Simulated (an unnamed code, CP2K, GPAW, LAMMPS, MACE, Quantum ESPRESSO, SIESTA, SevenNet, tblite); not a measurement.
**47In2O3-53ZnO (mol %) with crystalline order left by the classical run (65 atoms) in CP2K**

Wanted: CP2K inputs and outputs for 47In2O3-53ZnO (mol %) with crystalline order left by the classical run (65 atoms), checked against a plane-wave reference.

Method: the method is named at each step, in CP2K 2026.2.

## 1. The structure

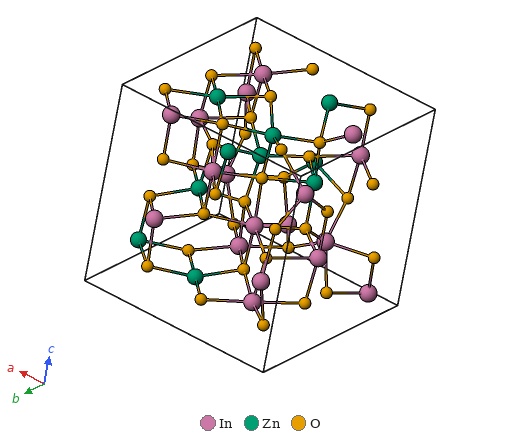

The cell as given, from a free direction (indium pink, zinc teal, oxygen orange).

The cell holds 65 atoms: 18 In, 10 Zn and 37 O. Its edges and angles: a = 9.453 Å, b = 9.453 Å, c = 9.453 Å, α = 90.0°, β = 90.0°, γ = 90.0°. 65 atoms (18 Sc, 10 Zn, 37 O) placed at random at 4.13 g/cm³, melted at 5000 K for 10 ps at fixed volume with the Morse and Coulomb pair potential with partial charges (Pedone, Malavasi, Menziani, Cormack and Segre, J. Phys. Chem. B 110, 11780 (2006)). Quenched from 5000 K to 300 K at 10 K/ps and fixed volume, held 10 ps at zero pressure, then minimised at fixed cell. Then Sc was replaced by In and the cell scaled by 1.027 (the potential has no terms for the new elements, so the cell is a start for a DFT relaxation).

The yardstick, on the same geometry:

| Item | Value |
| --- | --- |
| method | Kohn-Sham DFT, PBE, SSSP efficiency 1.3.0 pseudopotentials, plane waves (Quantum ESPRESSO 7.5); sssp-pbe-1.3.0-efficiency, cutoffs 60/480 Ry, Γ point |
| r.m.s. force component | 0.2946 eV/Å |
| longest force | 1.109 eV/Å |
| pressure | 2.265 GPa |
| time | 2.6 min on 4 MPI ranks of Arm Neoverse V2, shared host |
| CPU time | 11 min |

## 2. PBE, DZVP-MOLOPT-SR, 800/50 Ry, diagonalisation

Method: Kohn-Sham DFT, PBE, GTH-PBE pseudopotentials, Gaussian and plane waves, DZVP-MOLOPT-SR-GTH, diagonalisation.

The input, input.inp:

```
&GLOBAL
  PROJECT cell
  RUN_TYPE ENERGY_FORCE
  PRINT_LEVEL LOW
&END GLOBAL
&FORCE_EVAL
  METHOD QS
  STRESS_TENSOR ANALYTICAL
  &DFT
    BASIS_SET_FILE_NAME BASIS_MOLOPT
    POTENTIAL_FILE_NAME GTH_POTENTIALS
    &MGRID
      CUTOFF 800
      REL_CUTOFF 50
      NGRIDS 5
    &END MGRID
    &QS
      EPS_DEFAULT 1.0E-12
    &END QS
    &SCF
      SCF_GUESS ATOMIC
      EPS_SCF 1.0E-06
      MAX_SCF 200
      ADDED_MOS 14
      &DIAGONALIZATION
        ALGORITHM STANDARD
      &END DIAGONALIZATION
      &SMEAR ON
        METHOD FERMI_DIRAC
        ELECTRONIC_TEMPERATURE [K] 580
      &END SMEAR
      &MIXING
        METHOD BROYDEN_MIXING
        ALPHA 0.3
        NBROYDEN 8
      &END MIXING
      &PRINT
        &RESTART OFF
        &END RESTART
      &END PRINT
    &END SCF
    &XC
      &XC_FUNCTIONAL PBE
      &END XC_FUNCTIONAL
    &END XC
    &PRINT
      &MULLIKEN ON
      &END MULLIKEN
      &LOWDIN ON
      &END LOWDIN
      &HIRSHFELD ON
      &END HIRSHFELD
      &MO ON
        EIGENVALUES T
        OCCUPATION_NUMBERS T
        MO_INDEX_RANGE 277 300
        &EACH
          QS_SCF 0
        &END EACH
        ADD_LAST NUMERIC
      &END MO
    &END PRINT
  &END DFT
  &SUBSYS
    &CELL
      A 9.45319 0.00000 0.00000
      B 0.00000 9.45319 0.00000
      C 0.00000 0.00000 9.45319
    &END CELL
    &COORD
      In 5.66331 0.61105 1.45967
      In 7.21713 2.27784 8.54890
      In 8.23987 1.98876 3.15566
      In 1.02406 4.36454 9.25997
      In 7.44250 8.44860 8.59626
      In 8.87966 0.59177 6.30811
      In 2.65417 0.83557 6.28268
      In 7.35420 8.35237 3.58389
      In 4.14711 5.63722 3.83601
      In 5.76134 3.93101 1.52168
      In 2.59055 2.37682 2.67591
      In 1.14573 7.00812 7.22451
      In 1.04146 0.78868 0.36839
      In 8.91493 3.81758 6.15942
      In 2.67639 7.02287 1.31210
      In 0.91271 5.40647 3.70612
      In 5.74537 7.12298 6.20517
      In 1.28488 8.91247 3.59883
      Zn 8.87361 6.81471 1.33696
      Zn 7.29730 5.34890 8.46760
      Zn 2.70730 3.91995 5.99597
      Zn 3.57198 2.55274 8.97089
      Zn 4.20308 5.45506 8.09032
      Zn 4.17264 8.74259 8.44652
      Zn 5.73790 3.64071 5.78762
      Zn 4.84911 0.79029 4.92048
      Zn 7.33482 5.36903 4.05873
      Zn 5.72107 6.93401 1.07190
      O 1.05517 5.53522 1.50060
      O 8.94763 6.87880 8.58652
      O 2.43694 7.00982 3.53237
      O 8.78598 3.86210 3.99189
      O 6.23211 0.69131 3.49343
      O 4.36860 8.80120 6.33269
      O 5.85814 6.98279 4.06118
      O 7.42510 8.43329 6.44906
      O 7.22696 2.28692 1.30709
      O 0.91195 5.37962 5.93178
      O 4.38023 2.28389 1.51932
      O 2.74218 6.94838 8.59286
      O 8.82777 0.65652 8.49936
      O 5.76853 4.11649 3.69374
      O 7.42057 2.25723 6.36030
      O 7.18471 5.50015 1.16823
      O 1.85717 2.72138 0.67099
      O 8.71319 3.84820 8.31900
      O 2.93181 0.75389 4.05873
      O 4.31075 5.49911 6.00107
      O 5.82827 6.92475 8.38432
      O 5.66927 3.84688 8.73815
      O 8.75129 6.78455 3.48861
      O 5.94464 0.55348 8.79960
      O 4.29033 5.58315 1.64051
      O 2.60209 4.10127 3.87534
      O 7.17412 5.21041 6.18087
      O 4.30489 8.44085 1.15783
[... 5 atom lines left out ...]
      O 4.15969 2.37606 6.04012
      O 8.80404 0.21780 4.24486
      O 1.17787 8.74798 6.11395
      O 0.69765 1.41297 2.45272
    &END COORD
    &KIND In
      BASIS_SET DZVP-MOLOPT-SR-GTH-q13
      POTENTIAL GTH-PBE-q13
    &END KIND
    &KIND Zn
      BASIS_SET DZVP-MOLOPT-SR-GTH-q12
      POTENTIAL GTH-PBE-q12
    &END KIND
    &KIND O
      BASIS_SET DZVP-MOLOPT-SR-GTH-q6
      POTENTIAL GTH-PBE-q6
    &END KIND
  &END SUBSYS
  &PRINT
    &FORCES ON
    &END FORCES
    &STRESS_TENSOR ON
    &END STRESS_TENSOR
  &END PRINT
&END FORCE_EVAL
```

On the command line:

```bash
OMP_NUM_THREADS=1 mpirun -np 4 cp2k.psmp -i input.inp > output.txt
```

Numbers of over 12 decimals in the logs are rounded to 6 here.

What it wrote:

```text
CP2K| version string:                                       CP2K version 2026.2
 CP2K| Input file name                                                 input.inp
 GLOBAL| Basis set file name                                        BASIS_MOLOPT
 GLOBAL| Potential file name                                      GTH_POTENTIALS
 GLOBAL| Run type                                                   ENERGY_FORCE
 GLOBAL| Total number of message passing processes                             4
 GLOBAL| Number of threads for this process                                    1
 TOTAL NUMBERS AND MAXIMUM NUMBERS
  Total number of            - Atomic kinds:                                   3
                             - Atoms:                                         65
                             - Shell sets:                                    65
                             - Shells:                                       381
                             - Primitive Cartesian functions:                353
                             - Cartesian basis functions:                   1358
                             - Spherical basis functions:                   1181
  Maximum angular momentum of- Orbital basis functions:                        3
                             - Local part of the GTH pseudopotential:          2
                             - Non-local part of the GTH pseudopotential:      4
 SCF PARAMETERS         Density guess:                                    ATOMIC
                        max_scf:                                             200
                        eps_scf:                                        1.00E-06
                        added MOs                                        14    0
                        Mixing method:                            BROYDEN_MIXING
                                                charge density mixing in g-space
                        Smear method:                                FERMI_DIRAC
                        Electronic temperature [K]:                        580.0
                        Electronic temperature [a.u.]:                  1.84E-03
                        Accuracy threshold:                             1.00E-10
 Extrapolation method: initial_guess
 Number of electrons:                                                        576
 Number of occupied orbitals:                                                288
 Number of molecular orbitals:                                               302
 Number of orbital functions:                                               1181
 Number of independent orbital functions:                                   1181
 SCF WAVEFUNCTION OPTIMIZATION
  Step     Update method      Convergence         Total energy    Change
     1 NoMix/Diag. 0.30E+00    1.86930870     -2214.7945893517 -2.21E+03
     2 Broy./Diag. 0.30E+00    0.30694331     -2154.5420408451  6.03E+01
     3 Broy./Diag. 0.30E+00    0.09095628     -2207.4966599644 -5.30E+01
     4 Broy./Diag. 0.30E+00    0.04035961     -2213.3699782694 -5.87E+00
[...]
14 Broy./Diag. 0.30E+00    0.00000261     -2212.7228601156 -4.33E-05
    15 Broy./Diag. 0.30E+00    0.00000079     -2212.7229052685 -4.52E-05
  *** SCF run converged in    15 steps ***
  Electronic density on regular grids:       -575.9999999999        0.0000000001
  Core density on regular grids:              575.9999999996       -0.0000000004
  Total charge density on r-space grids:       -0.0000000003
  Total charge density g-space grids:          -0.0000000003
  Overlap energy of the core charge distribution:               1.25024e-08
  Self energy of the core charge distribution:              -3952.090257
  Core Hamiltonian energy:                                   1205.873134
  Hartree energy:                                             889.566775
  Exchange-correlation energy:                               -356.071269
  Electronic entropic energy:                                  -0.00128715
  Fermi energy:                                                 0.195289
  Total energy:                                             -2212.722905
  Total energy (extrapolated to T->0):                      -2212.722262
 MO| EIGENVALUES AND OCCUPATION NUMBERS
 MO|
 MO|  Index      Eigenvalue [a.u.]        Eigenvalue [eV]             Occupation
 MO|    277               0.169585               4.614642               1.999998
 MO|    278               0.170394               4.636653               1.999997
 MO|    279               0.172336               4.689488               1.999993
[...]
MO|    299               0.355333               9.669095               0.000000
 MO|    300               0.360062               9.797792               0.000000
 MO| Sum:                                                             576.000000
 MO| E(Fermi):            0.195289 a.u.          5.314083 eV
 !-----------------------------------------------------------------------------!
                     Mulliken Population Analysis
 #  Atom  Element  Kind  Atomic population                           Net charge
       1     In       1         12.035555                              0.964445
       2     In       1         12.075503                              0.924497
       3     In       1         12.082676                              0.917324
[...]
# Total charge                            576.000000                 -0.000000
 !-----------------------------------------------------------------------------!
 !-----------------------------------------------------------------------------!
                           Hirshfeld Charges
  #Atom  Element  Kind  Ref Charge     Population                    Net charge
      1       In     1      13.000         13.774                        -0.774
      2       In     1      13.000         13.710                        -0.710
      3       In     1      13.000         13.573                        -0.573
[...]
64       O      3       6.000          5.518                         0.482
     65       O      3       6.000          5.521                         0.479
  Total Charge                                                           -0.000
 !-----------------------------------------------------------------------------!
 LOWDIN POPULATION ANALYSIS
 #  Atom  Element  Kind  Atomic population                           Net charge
[...]
64     O        3          6.234908                             -0.234908
      65     O        3          6.247672                             -0.247672
 # Total charge                            576.000000                 -0.000000
 ENERGY| Total FORCE_EVAL ( QS ) energy [hartree]          -2212.722943
 FORCES| Atomic forces [hartree/bohr]
 FORCES|   Atom     x               y               z               |f|
 FORCES|      1 -3.03337467E-03 -3.28666576E-03 -1.31113652E-03   4.66075238E-03
 FORCES|      2 -3.12746320E-03 -4.11711500E-03 -4.60345927E-03   6.92268007E-03
 FORCES|      3 -6.72044729E-04  1.14942867E-02 -4.12105095E-03   1.22292000E-02
[...]
FORCES|     64 -1.49628529E-03 -5.19427800E-03 -1.31775134E-02   1.42431125E-02
 FORCES|     65  1.48798605E-03 -6.56551706E-03  2.25229477E-03   7.09879908E-03
 FORCES| Sum    -3.15872626E-03  2.52394928E-03  4.36199011E-03
 FORCES| Total atomic force                                       5.94767428E-03
 STRESS| Analytical stress tensor [bar]
 STRESS|                        x                   y                   z
 STRESS|      x        4.30163549567E+04   4.33803664140E+03  -3.67934681394E+03
 STRESS|      y        4.33803664140E+03   5.58930980771E+04  -7.51406319253E+03
 STRESS|      z       -3.67934681394E+03  -7.51406319253E+03   3.34992828480E+04
 STRESS| 1/3 Trace                                             4.41362452939E+04
```

Banners, paths, timers and routine set-up lines are dropped from the logs unmarked, and long logs keep their key lines alone; longer cuts are marked.

Against the reference:

```yaml
r_m_s_force_component: 0.3207 eV/Å
r_m_s_difference_of_force_components: 40.78 meV/Å
longest_difference_of_force_vectors: 133.6 meV/Å
force_difference_over_r_m_s_force: 13.84 %
slope_of_forces_against_the_reference_s: 1.083
correlation_of_force_components: 0.9948
pressure: 4.414 GPa
pressure_difference: 2.149 GPa
```

Length of the force difference by element (eV/Å):

| element | atoms | mean | most |
| --- | --- | --- | --- |
| In | 18 | 0.044 | 0.098 |
| O | 37 | 0.074 | 0.13 |
| Zn | 10 | 0.060 | 0.089 |

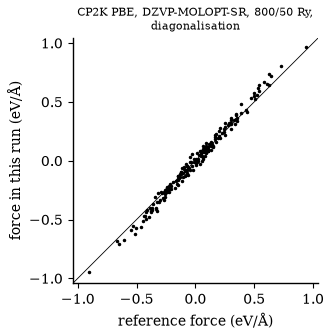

Force components against those of the reference; the line marks equality.

A closer look about Zn25, picked at random: 9 atoms, nearest first, numbered in the order of the input, with positions taken from that point.

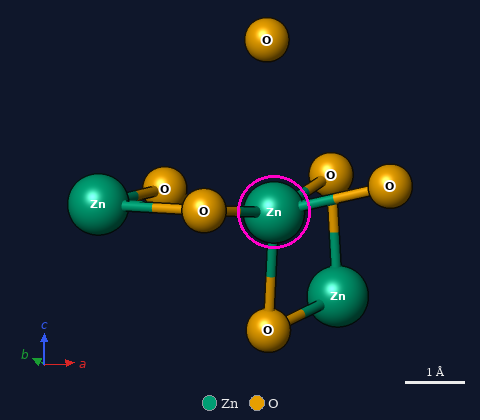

The atoms of the table, within 3.1 Å (arrows a, b, c point along x, y, z); some may hide others; the central atom is ringed.

| atom | x | y | z | distance (Å) | bonds | Mulliken charge (e) | Fx | Fy | Fz (eV/Å) |
| --- | --- | --- | --- | --- | --- | --- | --- | --- | --- |
| Zn25 | 0.00 | 0.00 | 0.00 | 0.00 | 5 | 0.54 | 0.12 | 0.04 | 0.04 |
| O62 | -1.58 | -1.26 | 0.25 | 2.04 | 4 | -0.60 | 0.53 | 0.62 | -0.13 |
| O42 | 0.03 | 0.48 | -2.09 | 2.15 | 4 | -0.62 | 0.11 | -0.01 | 0.40 |
| O55 | 1.44 | 1.57 | 0.39 | 2.16 | 5 | -0.63 | -0.47 | -0.40 | 0.06 |
| O43 | 1.68 | -1.38 | 0.57 | 2.25 | 4 | -0.64 | -0.56 | 0.05 | -0.08 |
| O48 | -1.43 | 1.86 | 0.21 | 2.35 | 5 | -0.64 | -0.33 | -0.62 | 0.27 |
| Zn27 | 1.60 | 1.73 | -1.73 | 2.92 | 5 | 0.58 | -0.27 | -0.11 | -0.11 |
| O50 | -0.07 | 0.21 | 2.95 | 2.96 | 5 | -0.65 | -0.57 | 0.07 | -0.06 |
| Zn21 | -3.03 | 0.28 | 0.21 | 3.05 | 6 | 0.64 | -0.31 | -0.23 | 0.11 |

Forces lie 14 % from the reference's.

(Continued in part 2 of 2.)

[Also dropped from logs without a mark: logging warnings of Python, and SIESTA's first energy breakdown and zero terms.]

[Logs are printed without paths, hosts, clocks, repeated set-up lines and the standing remarks that a program may print on its own settings, such as how far it seeks lower states.]

[Hosts, paths, dates, database ids (printed as entryN), source tags and the programs' standing remarks are cut or masked in the printed files.]
